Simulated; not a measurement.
**ScPt: vibrations against volume**

Aim: for ScPt, derive Grüneisen parameters.

Computed with an electronic-structure code (DFT LDA, scalar-relativistic, plane waves, PAW, unless a step's input says otherwise).

3 further runs of the same task are left out: 3 set aside as unsound or not needed. Runs told in other sessions of the task aren't counted.

## (1) The system as given

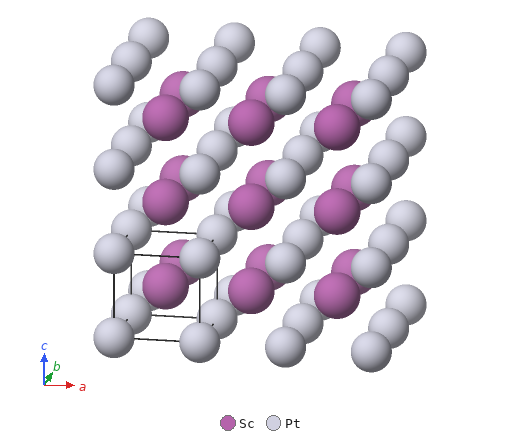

Start, viewed slightly off an axis; scandium pink, platinum light grey. 3×2×3 cells are drawn. Atoms on the faces are drawn again on the opposite ones.

Coordinates:

```cif
data_structure
_symmetry_space_group_name_H-M 'Pm-3m'
_symmetry_Int_Tables_number 221
_cell_length_a 3.2296
_cell_length_b 3.2296
_cell_length_c 3.2296
_cell_angle_alpha 90.000
_cell_angle_beta 90.000
_cell_angle_gamma 90.000
_cell_volume 33.69
loop_
_atom_site_label
_atom_site_type_symbol
_atom_site_symmetry_multiplicity
_atom_site_Wyckoff_symbol
_atom_site_fract_x
_atom_site_fract_y
_atom_site_fract_z
_atom_site_occupancy
Sc1 Sc 1 b 0.50000 0.50000 0.50000 1
Pt1 Pt 1 a 0.00000 0.00000 0.00000 1
```

It is the result of an earlier relaxation at this level (volume 16.84 Å³/atom; gap on the mesh: none (metal)).

## (2) The cell at 0.98 of its volume

File input.yaml:

```yaml
crystal:
  lattice:
    - [3.2079405987, 0.0, 0.0]
    - [0.0, 3.2079405987, 0.0]
    - [0.0, 0.0, 3.2079405987]
  atoms:
    - { symbol: Sc, position: [0.5, 0.5, 0.5] }
    - { symbol: Pt, position: [0.0, 0.0, 0.0] }
basis:
  ecutwfc: 420
kpoints:
  mp_grid: { grid: [14, 14, 14] }
hamiltonian:
  xc: lda
scf:
  occupations: { method: fermi_dirac, width: 0.15 }
output:
  forces: true
  stress: true
  eigenvalues: true
  write_density: true
  write_potential: true
  elf: true
  volumetric_format: npy
```

On the command line:

```
$ dft run input.yaml --threads 1 --pin off --max-ram 3072MiB --backend cpu --events-out ev --progress --plain --runs-dir out
```

Output, cut to the lines that bear on the results:

```text
Warning: RAYON_NUM_THREADS=1 ignored (pool sized by the plan → 1); use --threads N
band count auto-derived: 20 (N_el = 29.0; filled up to band 15; 19 by the electrons, moments and atoms)
[...]
Pseudopotentials: kind: paw
Pseudopotential: Sc, paw, valence charge 11, recommended cutoff 420 eV (normal), Sc.paw
Pseudopotential: Pt, paw, valence charge 18, recommended cutoff 420 eV (normal), Pt.paw
Functional definition: SPW92
[...]
Crystal: 2 atoms, lattice volume = 33.013 Å³
Basis set: ecut = 420 eV, 619 PW (Γ)
Bands: 20, of which v1, the nominal top of the filled ones, is band 15 counted from 1 (14 counted from 0)
Symmetry: 48 space group operations
Space group: Pm-3m (ITA 221), of the structure as read, at distance tolerance 3.2e-5 Å
k-points: 120 of 2744
[...]
SCF iter   1: F=—  HF=-14336.526985 eV  |F-HF|=—  |Δ(HF+E_count)|=         —  Δρ=8.24e-3  dr2=2.48e-2  ethr=1.77e-3  ⟨swp⟩=4.3  Hψ=9280  notcnv=0
[...]
SCF iter   6: F=-14336.522555 eV  HF=-14336.522555 eV  |F-HF|=1.80e-10  |Δ(HF+E_count)|=   5.02e-9  Δρ=1.35e-6  dr2=3.01e-10  ethr=1.42e-10  ⟨swp⟩=4.2  Hψ=12284  notcnv=0
[...]
SCF converged after 6 iterations
Free energy (F): -14336.522555 eV
[...]
E sigma→0 (E₀):  -14336.476764 eV
Entropy (-TS):   -0.091583 eV (-45.791 meV/atom)
Fermi energy:    18.066448 eV
[...]
--- Forces (eV/Å), atoms counted from 1 ---
  atom   1  Sc     0.00000000    -0.00000000    -0.00000000
  atom   2  Pt    -0.00000000     0.00000000     0.00000000
[...]
--- Stress (GPa, compression-positive) ---
        3.425456      -0.000000       0.000000
       -0.000000       3.425456       0.000000
        0.000000       0.000000       3.425456
  P = ⅓ Tr σ = 3.4255 GPa (34.255 kbar)
--- Band table (eV; the first three rows and the last of 120) ---
  k-point 0: bands = ["-80.8379", "-34.9460", "-34.9460", "-34.9460", "-31.0491", "-9.8542", "-9.8542", "-9.8542", "9.6617", "12.4472", "12.4472", "15.0724", "15.0724", "15.0724", "19.6145", "19.6145", "21.8030", "21.8030", "21.8030", "25.6953"]
[...]
```

Run time: 5 s. Hardware: 1 thread of Arm Neoverse V1, shared host; peak memory 0.34 GiB.

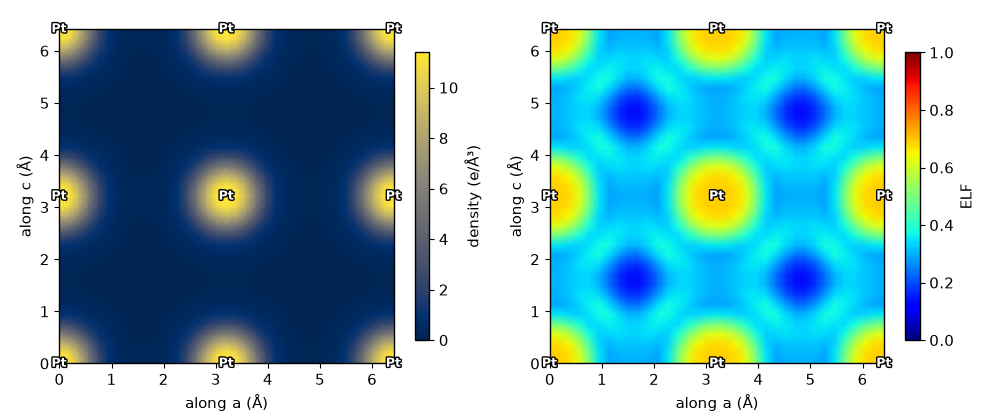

Density (left) and ELF (right) in a lattice plane of the grid's cell (edges 3.21 and 3.21 Å, at 0.000 of the third edge), which holds Pt. Only atoms in the plane are labelled. Both are smooth fields of the valence electrons: close to the nuclei they are not physical.

## (3) Phonons at Γ at 0.98 V

input.yaml: that of step 2 with these lines changed.

```diff
@@ -17,8 +17,5 @@
 output:
-  forces: true
-  stress: true
   eigenvalues: true
-  write_density: true
-  write_potential: true
-  elf: true
-  volumetric_format: npy
+phonons:
+  method: dfpt
+  eigenvectors: true
```

On the command line:

```
$ dft run input.yaml --threads 1 --pin off --max-ram 3072MiB --backend cpu --events-out ev --progress --plain --runs-dir out
```

Output, cut to the lines that bear on the results:

```text
Warning: RAYON_NUM_THREADS=1 ignored (pool sized by the plan → 1); use --threads N
band count auto-derived: 20 (N_el = 29.0; filled up to band 15; 19 by the electrons, moments and atoms)
[...]
[... 4 set-up lines as earlier in the session ...]
[...]
Crystal: 2 atoms, lattice volume = 33.013 Å³
Basis set: ecut = 420 eV, 619 PW (Γ), exchange–correlation on 48×48×48 points (8 copies of the dense FFT grid, shifted against one another)
Bands: 20, of which v1, the nominal top of the filled ones, is band 15 counted from 1 (14 counted from 0)
[... 1 set-up line as earlier in the session ...]
k-points: 288 of 2744 (irreducible under 8 space group operations, time reversal used)
[...]
E sigma→0 (E₀):  -14336.476764 eV
Entropy (-TS):   -0.091583 eV (-45.791 meV/atom)
Fermi energy:    18.066447 eV
[...]
--- Band table (eV; the first three rows and the last of 288) ---
  k-point 0: bands = ["-80.8379", "-34.9460", "-34.9460", "-34.9460", "-31.0491", "-9.8542", "-9.8542", "-9.8542", "9.6617", "12.4472", "12.4472", "15.0724", "15.0724", "15.0724", "19.6145", "19.6145", "21.8030", "21.8030", "21.8030", "25.6953"]
[...]
--- Phonons (Γ-DFPT): 2 representative perturbations + reference, on 288 of 2744 k-points (Σ response iterations 6) ---
  k mesh reduced under 8 symmetry operations, with k and −k counted as one. Each operation leaves every solved perturbation unchanged. A smaller set is not used because it would not reduce the number of displacements times k-points to solve
  ASR residual: 8.155e-4 → 0.000e0 eV/Å²; symmetrization residual: 4.875e-6 eV/Å²
  ASR residual per site (eV/Å²): 8.16e-4 2.58e-4
  Γ frequencies (cm⁻¹): 0.00 0.00 0.00 184.61 184.61 184.61
  non-analytic LO–TO correction: not included (Born effective charges unavailable; polar crystals: no LO–TO splitting at Γ)
```

It took 51 s on 1 thread of Arm Neoverse V1, shared host; peak memory 0.77 GiB.

Optical levels at the zone centre, without the three acoustic modes (i: imaginary):

| cm⁻¹ | modes |
| --- | --- |
| 185 | 3 |

## (4) The cell at 1.02 of its volume

File input.yaml:

```yaml
crystal:
  lattice:
    - [3.2510053428, 0.0, 0.0]
    - [0.0, 3.2510053428, 0.0]
    - [0.0, 0.0, 3.2510053428]
  atoms:
    - { symbol: Sc, position: [0.5, 0.5, 0.5] }
    - { symbol: Pt, position: [0.0, 0.0, 0.0] }
basis:
  ecutwfc: 420
kpoints:
  mp_grid: { grid: [14, 14, 14] }
hamiltonian:
  xc: lda
scf:
  occupations: { method: fermi_dirac, width: 0.15 }
output:
  forces: true
  stress: true
  eigenvalues: true
```

On the command line:

```
$ dft run input.yaml --threads 1 --pin off --max-ram 3072MiB --backend cpu --events-out ev --progress --plain --runs-dir out
```

Output, cut to the lines that bear on the results:

```text
Warning: RAYON_NUM_THREADS=1 ignored (pool sized by the plan → 1); use --threads N
band count auto-derived: 20 (N_el = 29.0; filled up to band 15; 19 by the electrons, moments and atoms)
[...]
[... 4 set-up lines as earlier in the session ...]
[...]
Crystal: 2 atoms, lattice volume = 34.360 Å³
Basis set: ecut = 420 eV, 691 PW (Γ)
Bands: 20, of which v1, the nominal top of the filled ones, is band 15 counted from 1 (14 counted from 0)
[... 1 set-up line as earlier in the session ...]
Space group: Pm-3m (ITA 221), of the structure as read, at distance tolerance 3.3e-5 Å
k-points: 120 of 2744
[...]
SCF iter   1: F=—  HF=-14336.527207 eV  |F-HF|=—  |Δ(HF+E_count)|=         —  Δρ=7.88e-3  dr2=2.32e-2  ethr=1.77e-3  ⟨swp⟩=4.3  Hψ=9269  notcnv=0
[...]
SCF iter   6: F=-14336.523045 eV  HF=-14336.523045 eV  |F-HF|=2.00e-11  |Δ(HF+E_count)|=   1.05e-8  Δρ=1.40e-6  dr2=2.09e-10  ethr=2.45e-10  ⟨swp⟩=1.4  Hψ=7436  notcnv=0
[...]
SCF converged after 6 iterations
Free energy (F): -14336.523045 eV
[...]
E sigma→0 (E₀):  -14336.476576 eV
Entropy (-TS):   -0.092937 eV (-46.468 meV/atom)
Fermi energy:    17.192149 eV
[...]
--- Forces (eV/Å), atoms counted from 1 ---
  atom   1  Sc     0.00000000    -0.00000000    -0.00000000
  atom   2  Pt    -0.00000000     0.00000000     0.00000000
[...]
--- Stress (GPa, compression-positive) ---
       -3.076562       0.000000       0.000000
        0.000000      -3.076562       0.000000
        0.000000       0.000000      -3.076562
  P = ⅓ Tr σ = -3.0766 GPa (-30.766 kbar)
--- Band table (eV; the first three rows and the last of 120) ---
  k-point 0: bands = ["-81.5868", "-35.6895", "-35.6895", "-35.6895", "-32.0192", "-10.8253", "-10.8253", "-10.8253", "9.0201", "11.8718", "11.8718", "14.3299", "14.3299", "14.3299", "18.6917", "18.6917", "20.7625", "20.7625", "20.7625", "24.5972"]
[...]
```

Run time: 3.7 s. Hardware: 1 thread of Arm Neoverse V1, shared host; peak memory 0.34 GiB.

## (5) Phonons at Γ at 1.02 V

input.yaml: that of step 4 with these lines changed.

```diff
@@ -17,4 +17,5 @@
 output:
-  forces: true
-  stress: true
   eigenvalues: true
+phonons:
+  method: dfpt
+  eigenvectors: true
```

On the command line:

```
$ dft run input.yaml --threads 1 --pin off --max-ram 3072MiB --backend cpu --events-out ev --progress --plain --runs-dir out
```

Output, cut to the lines that bear on the results:

```text
Warning: RAYON_NUM_THREADS=1 ignored (pool sized by the plan → 1); use --threads N
band count auto-derived: 20 (N_el = 29.0; filled up to band 15; 19 by the electrons, moments and atoms)
[...]
[... 4 set-up lines as earlier in the session ...]
[...]
Crystal: 2 atoms, lattice volume = 34.360 Å³
Basis set: ecut = 420 eV, 691 PW (Γ), exchange–correlation on 48×48×48 points (8 copies of the dense FFT grid, shifted against one another)
Bands: 20, of which v1, the nominal top of the filled ones, is band 15 counted from 1 (14 counted from 0)
[... 1 set-up line as earlier in the session ...]
k-points: 288 of 2744 (irreducible under 8 space group operations, time reversal used)
[...]
E sigma→0 (E₀):  -14336.476576 eV
Entropy (-TS):   -0.092937 eV (-46.469 meV/atom)
Fermi energy:    17.192147 eV
[...]
--- Band table (eV; the first three rows and the last of 288) ---
  k-point 0: bands = ["-81.5868", "-35.6895", "-35.6895", "-35.6895", "-32.0192", "-10.8253", "-10.8253", "-10.8253", "9.0201", "11.8718", "11.8718", "14.3299", "14.3299", "14.3299", "18.6917", "18.6917", "20.7625", "20.7625", "20.7625", "24.5972"]
[...]
--- Phonons (Γ-DFPT): 2 representative perturbations + reference, on 288 of 2744 k-points (Σ response iterations 6) ---
  k mesh reduced under 8 symmetry operations, with k and −k counted as one. Each operation leaves every solved perturbation unchanged. A smaller set is not used because it would not reduce the number of displacements times k-points to solve
  ASR residual: 1.039e-3 → 0.000e0 eV/Å²; symmetrization residual: 2.234e-6 eV/Å²
  ASR residual per site (eV/Å²): 1.04e-3 2.75e-4
  Γ frequencies (cm⁻¹): 0.00 0.00 0.00 163.44 163.44 163.44
  non-analytic LO–TO correction: not included (Born effective charges unavailable; polar crystals: no LO–TO splitting at Γ)
```

Run time: 53 s. Hardware: 1 thread of Arm Neoverse V1, shared host; peak memory 0.81 GiB.

Optical levels at the zone centre, without the three acoustic modes (i: imaginary):

```csv
cm⁻¹,THz,modes
163,4.90,3
```

## (6) Mode Grüneisen parameters

γ = −d ln ν / d ln V from the cells at 0.98 and 1.02 of the volume, modes matched by rank (crossings can mismatch them); frequencies in cm⁻¹:

```csv
0.98 V,V,1.02 V,γ
185,174,163,3.04
```

The strained cells stand under 3.43 and -3.08 GPa, so B = −dP/d ln V ≈ 163 GPa.

## (7) What came out

```
                           quantity                    value
       optical modes at Γ at 0.98 V                 185 cm⁻¹
       optical modes at Γ at 1.02 V                 163 cm⁻¹
bulk modulus from the two pressures                  163 GPa
          mode Grüneisen parameters  3.04 to 3.04, mean 3.04
```

**Reading.** Every real mode has a positive γ; these are zone-centre modes alone. The runs treat Pt without spin-orbit coupling. In a metal such response values depend on mesh and smearing, which were not converged here.
